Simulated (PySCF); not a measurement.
# C2Cl4F2: NMR shifts at several levels of theory

How much do the NMR shifts of C2Cl4F2 (`FC(Cl)(Cl)C(F)(Cl)Cl`) depend on the level of theory, and what does each level cost?

Computed with PySCF 2.14.0, with density-fitted response routines of our own, on a single molecule in the gas phase. Atoms are numbered from 0 throughout.

**Experimental background.**

From University of Colorado NMR facility, 19F NMR Reference Standards: 19F shift of F0, F5 against CFCl3 (phase not stated) -67.8 ppm.

How close the calculation comes is told below.

**1. The molecule as given**

8 atoms, charge 0, multiplicity 1; geometry from: GFN2-xTB.

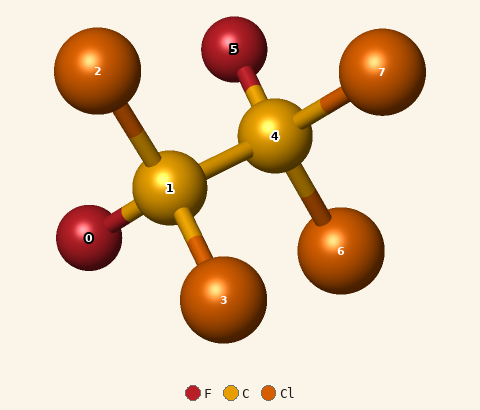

As it starts; fluorine red, carbon amber, chlorine orange, atoms numbered.

**2. Relaxing the molecule at PBE0-D3(BJ)/def2-SVP**

The job: settings as JSON, then the geometry in Å.

```
{"job": {"xc": "PBE0", "basis": "def2-SVP", "d3": "d3bj", "grid": 1, "kind": "geom"}, "charge": 0, "multiplicity": 1}
F      1.292942     0.718308    -1.042625
C      0.743024     0.207316     0.074008
Cl     1.706321    -1.191975     0.581539
Cl     0.740628     1.453939     1.325623
C     -0.702827    -0.235549    -0.219772
F     -0.697079    -1.198137    -1.159824
Cl    -1.637498     1.140477    -0.834177
Cl    -1.436454    -0.884968     1.250662
```

Standard output:

```text
step   0  E = -2115.01411293  max force = 0.016557
step   1  E = -2115.01520087  max force = 0.005023
step   2  E = -2115.01535133  max force = 0.000907
step   3  E = -2115.01536553  max force = 0.000302
optimisation converged
```

Run time: 33 s. Hardware: 1 thread, shared host.

The steps of the relaxation:

```csv
step,energy from step 0 (eV),largest force component (eV/Å)
0,0.0000,0.8514
1,-0.0296,0.2583
2,-0.0337,0.0466
3,-0.0341,0.0155
```

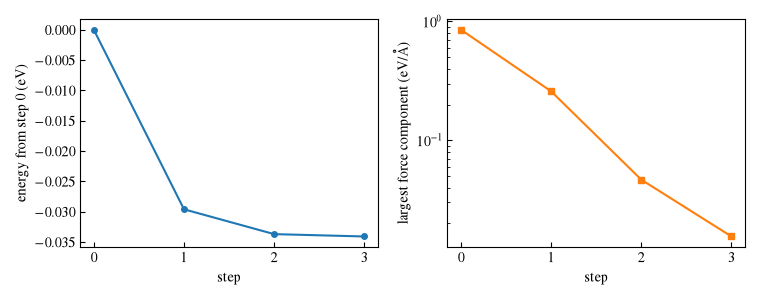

Energy and force, step by step.

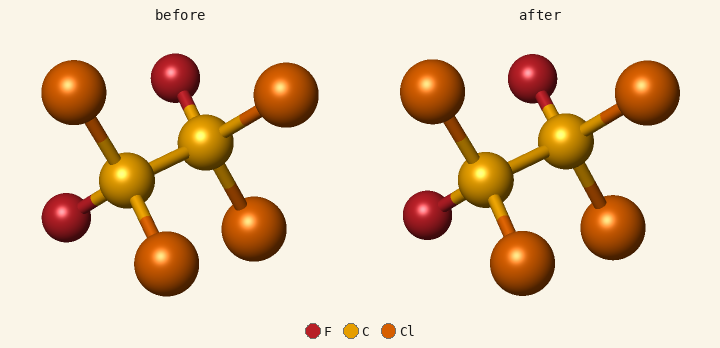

Before and after, at one scale.

Distances of close pairs at the start and the end, largest changes first:

```csv
bond,before (Å),after (Å),change (Å)
C1–C4,1.540,1.566,+0.026
C4–F5,1.345,1.333,-0.012
F0–C1,1.346,1.334,-0.012
C4–Cl7,1.767,1.758,-0.009
C1–Cl3,1.767,1.758,-0.009
C4–Cl6,1.773,1.765,-0.008
C1–Cl2,1.773,1.765,-0.008
```

The final coordinates are the input of the step that follows.

```csv
at the end point,value
point group (found at 0.08 Å tolerance),C2
"rotational constants (GHz, main isotopes)","1.241, 0.944, 0.849"
dipole moment (D),0.56
```

**3. Shielding tensors: PBE0/def2-SVP**

The job: settings as JSON, then the geometry in Å.

```
{"job": {"kind": "nmr", "xc": "PBE0", "basis": "def2-SVP", "pop": true}, "charge": 0, "multiplicity": 1}
F      1.254930     0.701540    -1.047237
C      0.752161     0.213590     0.087544
Cl     1.707351    -1.188971     0.573187
Cl     0.794664     1.456836     1.329513
C     -0.718325    -0.236205    -0.209986
F     -0.661960    -1.177055    -1.152857
Cl    -1.636501     1.136009    -0.833653
Cl    -1.483262    -0.896333     1.228924
```

With the program's defaults for keys left out, this is: GIAO PBE0/def2-SVP NMR shielding, non-relativistic, gas phase.

Standard output:

```text
coarse grid: 10840 points
cycle   1  E = -2114.5589713494  dE =  1.334e+00  |g| = 1.028e+00  |ddm| = 3.305e+00
cycle   2  E = -2113.9570999594  dE =  6.019e-01  |g| = 2.049e+00  |ddm| = 2.605e+00
cycle   3  E = -2114.7869219381  dE = -8.298e-01  |g| = 6.468e-02  |ddm| = 1.783e+00
cycle   4  E = -2114.7870687339  dE = -1.468e-04  |g| = 5.316e-02  |ddm| = 1.116e-01
cycle   5  E = -2114.7876628067  dE = -5.941e-04  |g| = 1.066e-02  |ddm| = 6.262e-02
cycle   6  E = -2114.7876848545  dE = -2.205e-05  |g| = 1.455e-03  |ddm| = 1.380e-02
cycle   7  E = -2114.7876853635  dE = -5.090e-07  |g| = 2.764e-04  |ddm| = 2.584e-03
final grid: 92608 points
cycle   8  E = -2115.0043145194  dE = -1.829e-05  |g| = 5.206e-03  |ddm| = 1.704e-02
cycle   9  E = -2115.0043071860  dE =  7.333e-06  |g| = 8.241e-03  |ddm| = 1.133e-02
cycle  10  E = -2115.0043198666  dE = -1.268e-05  |g| = 6.130e-04  |ddm| = 6.865e-03
cycle  11  E = -2115.0043199395  dE = -7.283e-08  |g| = 2.633e-04  |ddm| = 1.078e-03
cycle  12  E = -2115.0043199553  dE = -1.586e-08  |g| = 3.670e-05  |ddm| = 3.166e-04
cycle  13  E = -2115.0043199556  dE = -2.765e-10  |g| = 4.898e-06  |ddm| = 4.100e-05
converged SCF energy = -2115.0043199556

GIAO shielding tensors (ppm)
atom      isotropic    diamagn.    paramagn.     s11        s22        s33       span
  0 F      280.187     466.614    -186.427    218.116    303.696    318.749    100.633
  1 C       58.246     241.742    -183.497     44.798     62.096     67.843     23.045
  2 Cl     649.444    1143.882    -494.438    396.834    551.834    999.663    602.829
  3 Cl     638.268    1143.779    -505.511    394.727    525.903    994.173    599.446
  4 C       58.241     241.717    -183.476     44.836     62.064     67.822     22.987
  5 F      280.216     466.623    -186.407    218.155    303.812    318.680    100.525
  6 Cl     649.616    1143.879    -494.262    397.321    551.892    999.636    602.315
  7 Cl     637.779    1143.780    -506.001    393.907    524.968    994.463    600.556
```

Run time: 12 s. Hardware: 1 thread, shared host.

Shifts follow as δ = σ(reference) − σ, with reference shieldings (ppm) from runs at the same level and on the same kind of geometry: 13C TMS 193.7, 19F CFCl3 214.6, 35Cl HCl 968. The references are single molecules in the gas phase, so shifts against H2O, NH3, PH3, H3PO4 or CFCl3 are not on the usual liquid scales and can be off by tens of ppm. Atoms listed in one row are averaged.

```csv
atoms,environment,σ (ppm),δ (ppm),measured
"C1, C4",fully substituted sp3 carbon bonded to 2 Cl and F,58.2,135.5,–
"F0, F5",fluorine on an sp3 carbon,280.2,-65.6,-67.8
"Cl2, Cl3, Cl6, Cl7",chlorine bonded to C,644,325,–
```

Measured values: University of Colorado NMR facility, 19F NMR Reference Standards, against CFCl3.

The run also stored atomic charges by several schemes (e):

```csv
atoms,Mulliken,IAO,Hirshfeld,ESP fit
"F0, F5",-0.14,-0.24,-0.07,0.10
"C1, C4",0.19,0.27,0.12,-0.33
"Cl2, Cl3, Cl6, Cl7",-0.02,-0.01,-0.03,0.12
```

Mulliken charges:

```csv
atom,value (e)
F0,-0.14
C1,0.19
Cl2,-0.02
Cl3,-0.03
C4,0.19
F5,-0.14
Cl6,-0.02
Cl7,-0.03
```

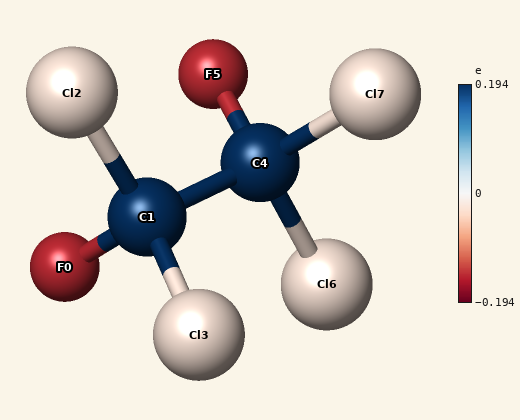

Mulliken charges, as colours on the atoms.

Mayer bond orders: F0–C1 1.09, C1–Cl2 1.09, C1–Cl3 1.09, C1–C4 0.80, C4–F5 1.09, C4–Cl6 1.09, C4–Cl7 1.09.

**4. Shielding tensors: PBE0/def2-TZVP**

The job, as its differences from that of step 3:

```diff
@@ -1,2 +1,2 @@
-{"job": {"kind": "nmr", "xc": "PBE0", "basis": "def2-SVP", "pop": true}, "charge": 0, "multiplicity": 1}
+{"job": {"kind": "nmr", "xc": "PBE0", "basis": "def2-TZVP", "pop": true}, "charge": 0, "multiplicity": 1}
 F      1.254930     0.701540    -1.047237
```

Method: GIAO PBE0/def2-TZVP NMR shielding, non-relativistic, gas phase.

Standard output:

```text
coarse grid: 10840 points
cycle   1  E = -2115.7651019058  dE =  1.383e+00  |g| = 9.876e-01  |ddm| = 2.559e+00
cycle   2  E = -2115.2068336229  dE =  5.583e-01  |g| = 2.022e+00  |ddm| = 1.471e+00
cycle   3  E = -2115.9611088306  dE = -7.543e-01  |g| = 8.846e-02  |ddm| = 9.876e-01
cycle   4  E = -2115.9615167836  dE = -4.080e-04  |g| = 6.801e-02  |ddm| = 1.024e-01
cycle   5  E = -2115.9624778831  dE = -9.611e-04  |g| = 1.555e-02  |ddm| = 4.932e-02
cycle   6  E = -2115.9625185125  dE = -4.063e-05  |g| = 3.295e-03  |ddm| = 1.360e-02
cycle   7  E = -2115.9625205967  dE = -2.084e-06  |g| = 6.534e-04  |ddm| = 4.286e-03
final grid: 92608 points
cycle   8  E = -2115.9693329984  dE = -6.002e-05  |g| = 5.787e-03  |ddm| = 3.312e-02
cycle   9  E = -2115.9693289704  dE =  4.028e-06  |g| = 6.858e-03  |ddm| = 7.599e-03
cycle  10  E = -2115.9693369779  dE = -8.008e-06  |g| = 2.045e-03  |ddm| = 4.706e-03
cycle  11  E = -2115.9693376897  dE = -7.117e-07  |g| = 2.477e-04  |ddm| = 1.139e-03
cycle  12  E = -2115.9693376994  dE = -9.689e-09  |g| = 1.329e-04  |ddm| = 2.796e-04
cycle  13  E = -2115.9693377028  dE = -3.463e-09  |g| = 1.519e-05  |ddm| = 9.607e-05
cycle  14  E = -2115.9693377029  dE = -4.411e-11  |g| = 3.672e-06  |ddm| = 1.563e-05
converged SCF energy = -2115.9693377029

GIAO shielding tensors (ppm)
atom      isotropic    diamagn.    paramagn.     s11        s22        s33       span
  0 F      251.904     466.627    -214.722    178.754    275.801    301.157    122.403
  1 C       50.730     238.377    -187.646     35.758     56.577     59.856     24.098
  2 Cl     553.757    1144.122    -590.364    247.304    432.991    980.977    733.673
  3 Cl     539.883    1144.090    -604.207    242.412    402.655    974.581    732.170
  4 C       50.722     238.359    -187.637     35.793     56.651     59.722     23.928
  5 F      251.920     466.645    -214.725    178.854    276.005    300.901    122.047
  6 Cl     553.963    1144.118    -590.155    247.887    433.041    980.960    733.073
  7 Cl     539.363    1144.097    -604.733    241.546    401.658    974.886    733.341
```

Run time: 44 s. Hardware: 1 thread, shared host.

Key values: δ C1 135.9, F0 -73.1, Cl2 386 ppm (means over like atoms).

**5. Nuclear shieldings: PBE0/cc-pVDZ**

The job, as its differences from that of step 4:

```diff
@@ -1,2 +1,2 @@
-{"job": {"kind": "nmr", "xc": "PBE0", "basis": "def2-TZVP", "pop": true}, "charge": 0, "multiplicity": 1}
+{"job": {"kind": "nmr", "xc": "PBE0", "basis": "cc-pVDZ", "pop": true}, "charge": 0, "multiplicity": 1}
 F      1.254930     0.701540    -1.047237
```

With the program's defaults for keys left out, this is: GIAO PBE0/cc-pVDZ NMR shielding, non-relativistic, gas phase.

Standard output:

```text
coarse grid: 10840 points
cycle   1  E = -2115.5683645879  dE =  1.453e+00  |g| = 1.022e+00  |ddm| = 4.778e+00
cycle   2  E = -2114.9574550629  dE =  6.109e-01  |g| = 2.066e+00  |ddm| = 3.877e+00
cycle   3  E = -2115.7917924528  dE = -8.343e-01  |g| = 6.790e-02  |ddm| = 2.585e+00
cycle   4  E = -2115.7920783596  dE = -2.859e-04  |g| = 5.157e-02  |ddm| = 1.586e-01
cycle   5  E = -2115.7926502359  dE = -5.719e-04  |g| = 1.180e-02  |ddm| = 7.792e-02
cycle   6  E = -2115.7926778487  dE = -2.761e-05  |g| = 1.638e-03  |ddm| = 2.083e-02
cycle   7  E = -2115.7926784994  dE = -6.507e-07  |g| = 3.048e-04  |ddm| = 3.206e-03
final grid: 92608 points
cycle   8  E = -2115.8278436742  dE = -1.790e-05  |g| = 5.874e-03  |ddm| = 4.106e-02
cycle   9  E = -2115.8278316482  dE =  1.203e-05  |g| = 9.911e-03  |ddm| = 2.090e-02
cycle  10  E = -2115.8278507910  dE = -1.914e-05  |g| = 5.489e-04  |ddm| = 1.213e-02
cycle  11  E = -2115.8278508509  dE = -5.994e-08  |g| = 2.849e-04  |ddm| = 1.518e-03
cycle  12  E = -2115.8278508692  dE = -1.835e-08  |g| = 4.067e-05  |ddm| = 4.537e-04
cycle  13  E = -2115.8278508695  dE = -2.924e-10  |g| = 5.345e-06  |ddm| = 6.401e-05
converged SCF energy = -2115.8278508695

GIAO shielding tensors (ppm)
atom      isotropic    diamagn.    paramagn.     s11        s22        s33       span
  0 F      270.336     467.864    -197.529    204.557    294.022    312.429    107.872
  1 C       60.764     242.926    -182.162     46.849     65.138     70.305     23.455
  2 Cl     629.844    1144.942    -515.098    363.754    523.101   1002.679    638.925
  3 Cl     621.764    1144.867    -523.103    365.015    502.877    997.400    632.385
  4 C       60.761     242.911    -182.150     46.892     65.100     70.291     23.399
  5 F      270.374     467.872    -197.498    204.655    294.232    312.236    107.581
  6 Cl     630.019    1144.941    -514.922    364.265    523.136   1002.657    638.392
  7 Cl     621.268    1144.868    -523.600    364.190    501.946    997.669    633.479
```

Wall time 14 s (1 thread, shared host).

In short: δ C1 136.0, F0 -69.4, Cl2 335 ppm (means over like atoms).

(Part 1 of 2 ends here.)
